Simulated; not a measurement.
# K₃TaF₈ seen along its three axes

K₃TaF₈ (space group P6₃mc, No. 186); a = 8.250 Å and c = 6.277 Å. The picture shows the structure after relaxing cell and atoms with PBEsol.

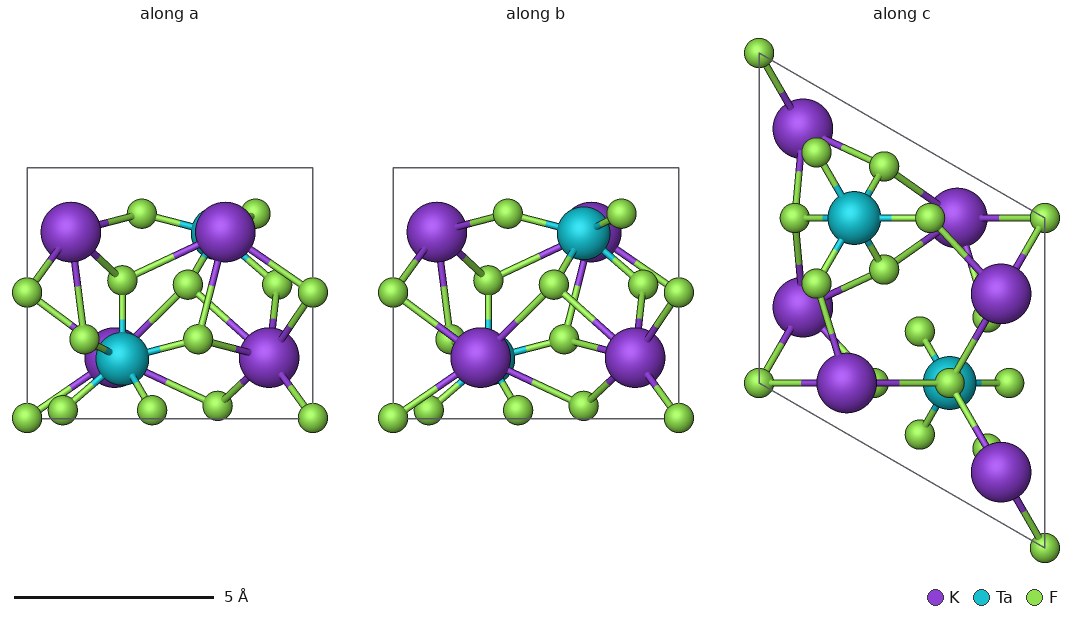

Down c the outline of the cell is a rhombus with angles of 60° and 120°, 8.25 Å on a side. The other two views show the cell's height c = 6.28 Å.

Atoms that lie behind one another merge in such a view: the 30 balls drawn show at 20 places down a, 20 places down b and 24 places down c.

The run says nothing on whether this crystal structure is the stable one.

The run (cell relaxation, PBEsol, K3TaF8, 24 atoms, k-mesh 4×4×5, cutoff 420 eV) took 44 s on 8 threads of Arm Neoverse V2, shared host.
